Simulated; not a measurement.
# Magnetic order in a calculation of ZnCrF₆

ZnCrF₆ in the trigonal space group R3̄. Collinear spins, PBEsol+U. Red arrows stand for moments up, blue ones for moments down; the arrows' direction in space is only a way to draw them. Other atoms are drawn small. Thin lines mark a cell that repeats in the calculation.

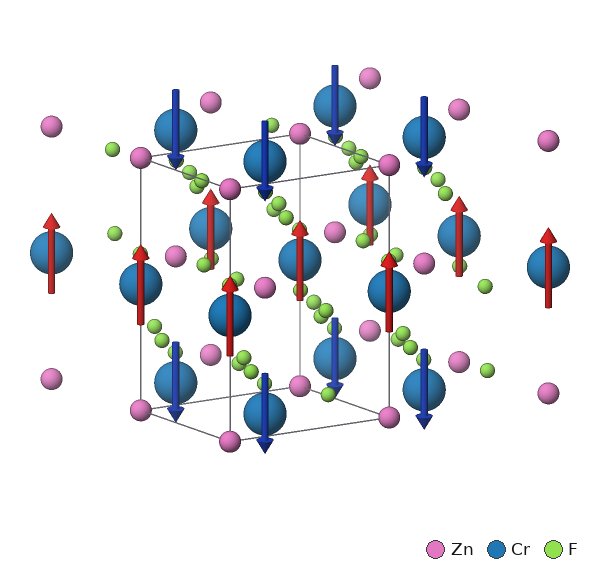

The Cr atoms carry 1.66 μB each, as the program attributes them to the atoms. Counted once each, as many moments point up as down, so the order is antiferromagnetic; the picture shows some atoms more than once. Seen from any one Cr atom, of the 6 Cr at 4.93 Å, 2 are parallel and 4 antiparallel; of the 6 Cr at 5.29 Å, 2 are parallel and 4 antiparallel. Whether this order is the lowest in energy takes runs of other orders to tell.

Measured cost: 56 s on 4 threads of Intel Xeon Platinum 8559C (Emerald Rapids), shared host (SCF, PBEsol+U, spin-polarised, ZnCrF6, 16 atoms, k-mesh 8×4×8, cutoff 420 eV).
